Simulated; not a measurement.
# The interstitial B_i (void) in SiC (F-43m) at charge −1, part 2 of 2

Aim: the structure, spin and electronic states of B_i (void) in SiC (F-43m) with charge −1. The model is a cell of 54 host atoms with 1 B put in.

Plane-wave PAW DFT, r2SCAN; relaxation and single points of a defect supercell at fixed charge in a uniform background.

So far: Set-up; Relaxation, r2SCAN.

## (2) Relaxation, r2SCAN (continued)

Level of this step: plane-wave PAW DFT, r2SCAN; relaxation of all atoms of a defect supercell at fixed charge in a uniform background; PAW set soft_1.

Relaxation path:

| step | energy less that of the first step (eV) | largest force component (eV/Å) |
| --- | --- | --- |
| 1 | 0.0000 | 3.9697 |
| 2 | -2.0763 | 2.3034 |
| 3 | -3.2694 | 2.3470 |
| 4 | -3.8138 | 1.4552 |
| 5 | -4.2711 | 0.9834 |
| 6 | -4.4252 | 1.4821 |
| 7 | -4.9565 | 0.8319 |
| 8 | -5.0040 | 1.0097 |
| 9 | -5.2502 | 0.3892 |
| 10 | -5.2882 | 0.3531 |
| 11 | -5.3248 | 0.4426 |
| 12 | -5.3567 | 0.4875 |
| 13 | -5.3749 | 0.1599 |
| 14 | -5.3781 | 0.0677 |
| 15 | -5.3793 | 0.0248 |
| 16 | -5.3794 | 0.0053 |

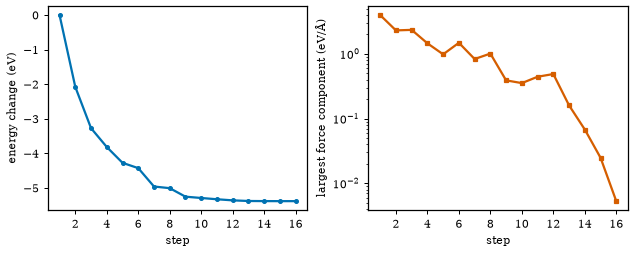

Energy and largest force along the relaxation.

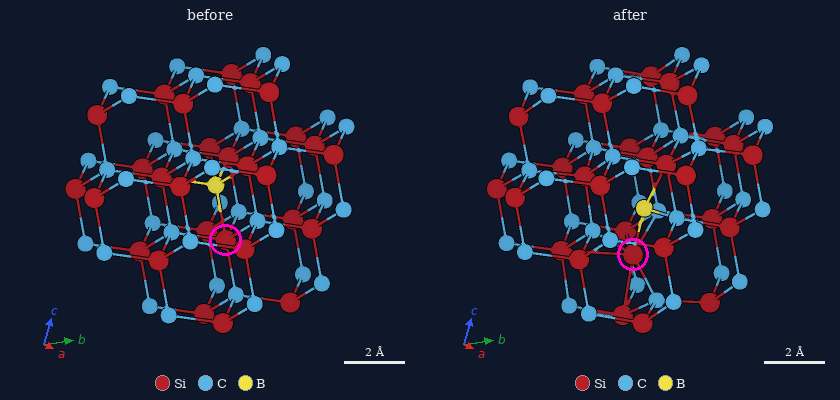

Before and after: the atoms that start within 5 Å of the centre. Si29, which moves most, is ringed if it is among them.

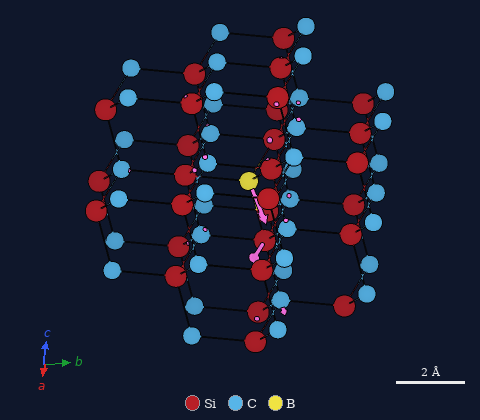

Displacements in the relaxation from the typed sites near the centre, exaggerated, the mean shift taken out; the longest in the cell stands for 0.92 Å.

The atoms that moved most (Å, from the sites as typed, ahead of the random displacement, the mean shift of all atoms taken out):

| atom | dx | dy | dz | length |
| --- | --- | --- | --- | --- |
| Si29 | -0.604 | -0.604 | -0.338 | 0.919 |
| B55 | -0.360 | -0.361 | 0.655 | 0.830 |
| C28 | -0.115 | -0.115 | 0.123 | 0.204 |
| Si19 | 0.114 | -0.009 | 0.044 | 0.122 |
| Si7 | -0.009 | 0.113 | 0.044 | 0.122 |
| C20 | 0.049 | 0.090 | -0.019 | 0.104 |
| C8 | 0.090 | 0.049 | -0.019 | 0.104 |
| C30 | 0.067 | 0.067 | -0.037 | 0.102 |

The largest force component ends at 0.0053 eV/Å, within the tolerance of 0.02 eV/Å. The energy fell by 5.38 eV, counted from the randomly displaced start.

Neighbours of B55 at the end:

| atom | distance (Å) |
| --- | --- |
| C30 | 1.605 |
| Si29 | 1.888 |
| C12 | 1.909 |
| C24 | 1.909 |
| Si25 | 2.133 |
| Si7 | 2.312 |
| Si19 | 2.312 |
| C8 | 2.745 |
| C20 | 2.745 |

Among the bonds that opened: Si29–C30 1.89 to 2.85 Å.

Among the atoms that came to bonding distance: C30–B55 1.60 Å (from 2.18); Si11–Si29 2.46 Å (from 3.08); Si23–Si29 2.46 Å (from 3.08).

## (3) Single point

This run also reports how far each state near the gap is spread.

qm1.point/input.yaml

```yaml
crystal:
  checkpoint: "../qm1.relax.run"
  host: checkpoint
total_charge: -1
basis:
  ecutwfc: 500
  xc_grid: 2
hamiltonian:
  xc: r2scan
  pseudopotentials: { kind: paw, paw: { folder: soft_1 } }
kpoints:
  mp_grid: { grid: [2, 2, 2], shift: [0.5, 0.5, 0.5] }
scf:
  occupations: { method: fixed }
  max_iter: 60
output:
  forces: true
  eigenvalues: true
  charged_corrections:
    epsilon: 7.06
    static_epsilon: 10.43
    defect_position: [0.25, 0.25, 0.916667]
  eigenstates: { localisation: true }
  populations: true
  band_densities: [{ bands: [v1, v1] }, { bands: [c1, c1] }]
  write_density: true
  write_potential: true
  volumetric_format: npy
checkpoint:
  read: "../qm1.relax.run"
  write: "../qm1.point.run"
  compress: false
  write_wavefunctions: false
  write_every: 100000
```

On the command line:

```bash
$ dft run input.yaml --threads 4 --pin off --max-ram 7536MiB --backend cpu --events-out ev --progress --plain --runs-dir out
```

Numbers of over 12 decimals in the logs are rounded to 6 here.

Log:

```text
[...]
crystal.checkpoint: the structure is that of <dir>, a `relax` run, at its step 16: its result, under r2scan at a charge of -1 e; 55 atoms read, 0 with a starting moment; crystal.structure_sha256 for this input is
[...]
Crystal: 55 atoms, lattice volume = 558.142 Å³
Basis set: ecut = 500 eV, 14163 PW (Γ), exchange–correlation on 144×144×144 points (8 copies of the dense FFT grid, shifted against one another)
Bands: 165, of which v1, the nominal top of the filled ones, is band 110 counted from 1 (109 counted from 0)
Symmetry: 1 space group operations
[...]
k-points: 4 of 8 (time reversal used)
[...]
SCF iter   1: F=—  HF=-24204.085542 eV  |F-HF|=—  |Δ(HF+E_count)|=         —  Δρ=2.15e-6  dr2=1.42e-8  dr2_τ=3.64e-10  ethr=2.04e-11  ⟨swp⟩=3.0  Hψ=1540  notcnv=0
[...]
SCF iter   2: F=-24204.085542 eV  HF=-24204.085542 eV  |F-HF|=3.92e-9  |Δ(HF+E_count)|=   6.36e-9  Δρ=1.31e-6  dr2=5.37e-9  dr2_τ=1.09e-10  ethr=6.45e-12  ⟨swp⟩=7.0  Hψ=3188  notcnv=0
SCF 1 converged in 2 iterations: F = -24204.085542 eV  dr2 = 5.37e-9
[...]
SCF converged after 2 iterations
Free energy (F): -24204.085542 eV
[...]
Internal energy: -24204.085542 eV  (E = F + TS)
E sigma→0 (E₀):  -24204.085542 eV
Fermi energy:    11.206817 eV
[...]
--- Forces (eV/Å), atoms counted from 1 ---
  atom   1  Si    -0.00142958     0.00018546    -0.00086796
  atom   2  C     -0.00117298    -0.00129962     0.00093413
  [... 4 atoms left out ...]
  atom   7  Si     0.00528348     0.00161455    -0.00275854
  atom   8  C      0.00263023    -0.00108422     0.00059390
  [... 3 atoms left out ...]
  atom  12  C     -0.00312233    -0.00263774     0.00010145
  [... 6 atoms left out ...]
  atom  19  Si    -0.00291114     0.00080696    -0.00163166
  atom  20  C     -0.00139245     0.00092638     0.00113633
  [... 3 atoms left out ...]
  atom  24  C     -0.00087143    -0.00297016    -0.00011407
  atom  25  Si     0.00432616     0.00079442    -0.00206090
  [... 4 atoms left out ...]
  atom  30  C      0.00008524     0.00057563     0.00172885
  [... 24 atoms left out ...]
  atom  55  B     -0.00454612    -0.00149336    -0.00072877
  max |Σ_I F_I| component: 3.28e-3 eV/Å
--- Charged-cell corrections in eV (Makov–Payne, q = -1.000 e, ε = 7.060 of the electrons, 10.430 with the ions) ---
[...]
E_corr1          = +0.357746  (monopole, q²α_M/2εL)
  F Makov-Payne    = n/a  (the rows are of the electrons' constant alone; dft place-levels tells what screens the charge)
[...]
--- Band table (eV) ---
[...]
[... further k-points left out ...]
--- Löwdin populations: 55 sites ---
  site symbol       q [e]
     0     Si      2.9501
     1      C      4.9995
  [... 4 atoms left out ...]
     6     Si      2.9262
     7      C      4.9931
  [... 3 atoms left out ...]
    11      C      4.8212
  [... 6 atoms left out ...]
    18     Si      2.9262
    19      C      4.9931
  [... 3 atoms left out ...]
    23      C      4.8212
    24     Si      2.8992
  [... 4 atoms left out ...]
    29      C      4.8277
  [... 24 atoms left out ...]
    54      B      3.2885
  spilling = 0.011336 (of n_electrons = 220.000000)
--- Band densities, each state counted as filled ---
  window                                       electrons  max residual (eV)  cut levels
  bands: [v1, v1]                               2.000000             2.4e-9           0
  bands: [c1, c1]                               2.000000             1.7e-4           0
```

Run time: 29 s. Hardware: 4 threads of Arm Neoverse V1, shared host; peak memory 2.4 GiB; 1.8 min of CPU time.

From eigenstates.tsv, first k-point; energies on the run's zero. The participation number counts the atoms that a state is spread over, of 55; bands count from 0.

| spin | band | energy (eV) | occupation | participation | largest share on | share |
| --- | --- | --- | --- | --- | --- | --- |
| both | 104 | 8.857 | 2.00 | 35.6 | C32 | 0.06 |
| both | 105 | 8.922 | 2.00 | 29.9 | C26 | 0.10 |
| both | 106 | 9.321 | 2.00 | 37.3 | C26 | 0.06 |
| both | 107 | 9.369 | 2.00 | 38.2 | C26 | 0.04 |
| both | 108 | 10.316 | 2.00 | 13.7 | B55 | 0.22 |
| both | 109 | 10.829 | 2.00 | 15.0 | Si29 | 0.20 |
| both | 110 | 12.379 | 0.00 | 47.0 | Si17 | 0.04 |
| both | 111 | 12.421 | 0.00 | 49.6 | Si17 | 0.03 |
| both | 112 | 12.645 | 0.00 | 46.7 | Si53 | 0.04 |
| both | 113 | 12.941 | 0.00 | 47.1 | Si17 | 0.04 |
| both | 114 | 12.992 | 0.00 | 47.2 | Si29 | 0.05 |

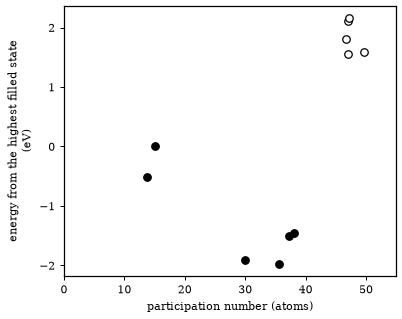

States next to the filling edge at the first k-point: energy against spread. Filled marks are occupied, open marks empty.

Under r2SCAN at the first k-point of a 2×2×2 shifted mesh, the highest filled state is spread over 15 of 55 atoms, and the lowest empty one, 1.55 eV above it, is spread over 47 of 55 atoms.

Valence electrons by atom (Löwdin), nearest atoms first, with the excess over far atoms of the same element, which can also hold differences between inequivalent host sites (the log counts sites from 0):

| atom | distance from the centre (Å) | electrons | excess |
| --- | --- | --- | --- |
| B55 | 0.83 | 3.288 | - |
| Si7 | 1.79 | 2.926 | -0.035 |
| Si19 | 1.80 | 2.926 | -0.035 |
| Si25 | 1.90 | 2.899 | -0.062 |
| C12 | 2.11 | 4.821 | -0.164 |
| C24 | 2.12 | 4.821 | -0.164 |
| C30 | 2.14 | 4.828 | -0.157 |
| C2 | 2.23 | 4.999 | 0.015 |

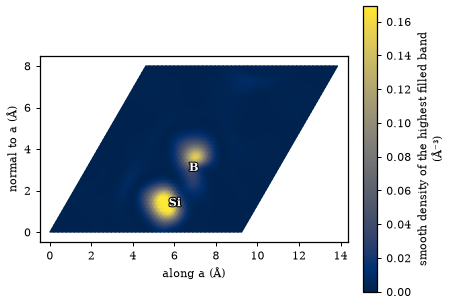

Smooth density of the highest filled band in the ac plane at fractional y = 0.250, through the centre, with atoms of Si and B within 0.45 Å of it.

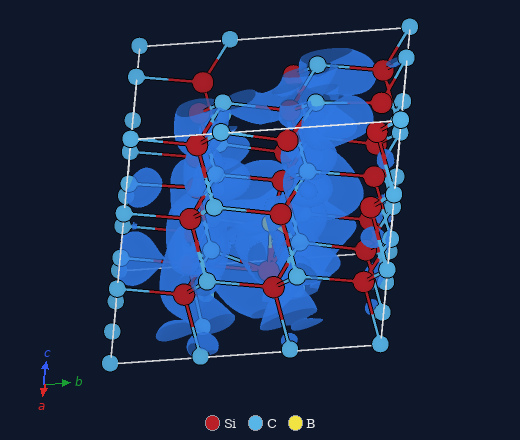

Surface of smooth density of the highest filled band = 0.0054 Å⁻³, which holds about 70 % of the integral of its size. Bonds to atoms that aren't drawn are left out.

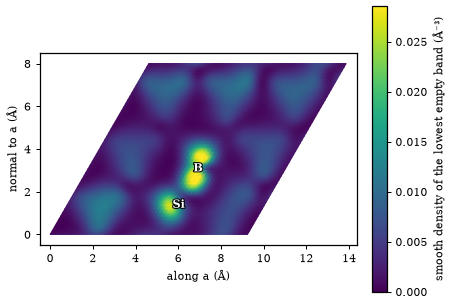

Smooth density of the lowest empty band in the ac plane at fractional y = 0.250, through the centre, with atoms of Si and B within 0.45 Å of it.

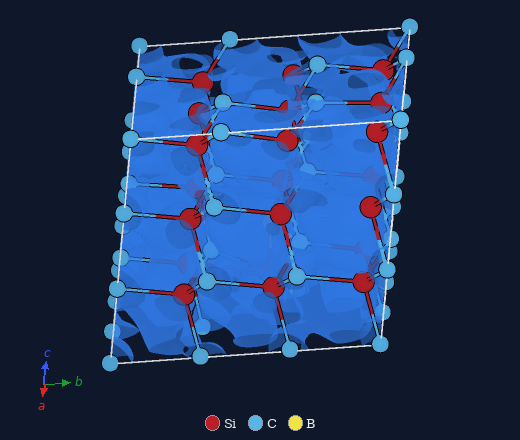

Surface of smooth density of the lowest empty band = 0.0035 Å⁻³, which holds about 70 % of the integral of its size. Bonds to atoms that aren't drawn are left out.

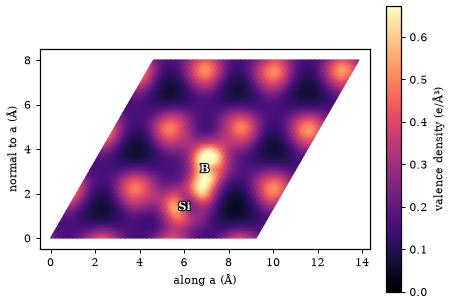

Valence density in the ac plane at fractional y = 0.250, through the centre, with atoms of Si and B within 0.45 Å of it. It is the smooth field of the valence electrons, not physical close to the nuclei.

From the caveats of place-levels on the r2SCAN run of this state at a 2×2×2 shifted mesh, each cut to its opening words:

- charge −1: it parts from the run at its places by a charge that spreads by about 1.7 Å along one vector (1.3 Å or more is wide), by its potential at epsilon 7.06, taken [...]

## (4) What came out

| Item | Value |
| --- | --- |
| charge | −1 |
| total moment | none, the run has no spin polarisation |
| energy gained in the first finished relaxation of this state as set up | 5.38 eV, from the start as set up |
| largest displacement from the places given at the start | 0.92 Å |
| neighbours of B55 | C 1.60, Si 1.89, C 1.91, C 1.91, Si 2.13, Si 2.31, Si 2.31 Å |
| highest filled state at the first k-point | spread over 15 of 55 atoms |
| lowest empty state at the first k-point | 1.55 eV above it, spread over 47 of 55 atoms |

In words: At charge −1 the cell relaxes by 5.38 eV from its start (a figure that depends in part on that start) in its first finished relaxation; after the last one (r2SCAN) atoms stand up to 0.92 Å from the places given at the start; at the first k-point the highest filled state is spread over 15 of 55 atoms and the lowest empty one lies 1.55 eV above it. place-levels (r2SCAN) holds charge −1 at 0 μB (lowest) and 2 μB (0.56 eV over the lowest), and puts (0/−1) at 2.16 eV (with band filling) above the valence top, with a gap of 1.71 eV. The energy fell by 5.379 eV from the randomly displaced start; against the sites as typed, Si29 ends farthest off, by 0.92 Å, once the mean shift is taken out. B55 ends 0.83 Å from where it was put, so the defect's name tells the start alone. Against a neutral run at the same places, place-levels reads the difference in charge as wide (1.66 Å where it is widest against the cell, wide from 1.31 Å); the carrier so read can be that of either run. Keep in mind: r2SCAN makes the gap too small and tends to spread out bound carriers.

[Logs are printed without paths, hosts, clocks, repeated set-up lines and the standing remarks that a program may print on its own settings, such as how far it seeks lower states.]

[Hosts, paths, dates, database ids (printed as entryN), source tags and the programs' standing remarks are cut or masked in the printed files.]

[A defect's name tells the site on which it was built; relaxed atoms can leave that site.]

[For some hosts the program warned that the k-mesh of the response run may be too coarse for force constants and the static dielectric constant; such warnings are not shown here.]
